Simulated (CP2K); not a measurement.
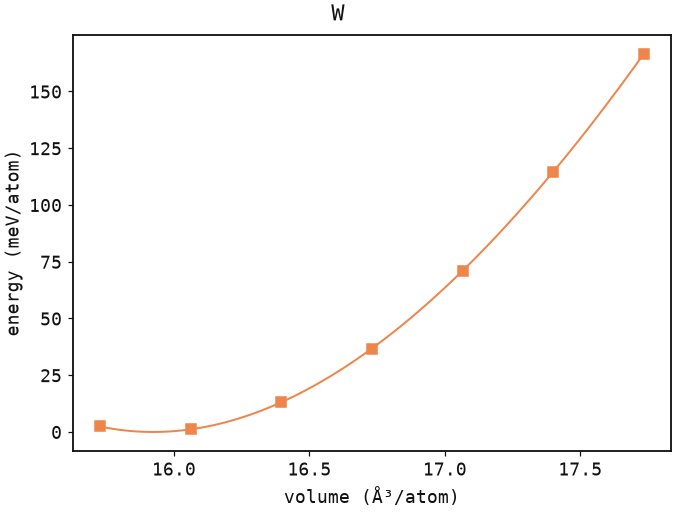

The plot gives the computed energy against volume for W, space group Fm-3m (No. 225).

The given structure:
```xyz
1
Lattice="2.8709 0.0000 0.0000 1.4354 2.4862 0.0000 1.4354 0.8287 2.3440" Properties=species:S:1:pos:R:3 pbc="T T T"
W     0.0000    0.0000    0.0000
```

Calculation (CP2K 2026.2): DFT in Gaussian orbitals with a plane-wave density, no spin polarisation; energies at scaled volumes of the given cell, shape and fractions fixed, counted from the fit's minimum, third-order Birch-Murnaghan fit. Level: r2SCAN.

k mesh 11×11×11; occupations Fermi–Dirac; smearing width 0.01 eV; potentials GTH SCAN with UZH TZVP basis; density cutoff 9184 eV; program settings ngrids 4, basis sets W TZVP-MOLOPT-SCAN-GTH-q14, cutoff ry 675 Ry, rel cutoff ry 60 Ry.

From this curve and the settings, what does the calculation give for the pressure at the same points?

The pressure falls from 3.99 GPa at volume 15.73 Å³/atom to −26.80 GPa at 17.73 Å³/atom, and changes sign near 15.93 Å³/atom.

```csv
volume (Å³/atom),pressure (GPa)
15.73,3.99
16.06,-2.67
16.40,-8.63
16.73,-13.96
17.07,-18.72
17.40,-22.99
17.73,-26.80
```

The r2SCAN equation of state behind this took 36 min on one thread of AMD EPYC 7R43 (Zen 3). The host was shared with other jobs.
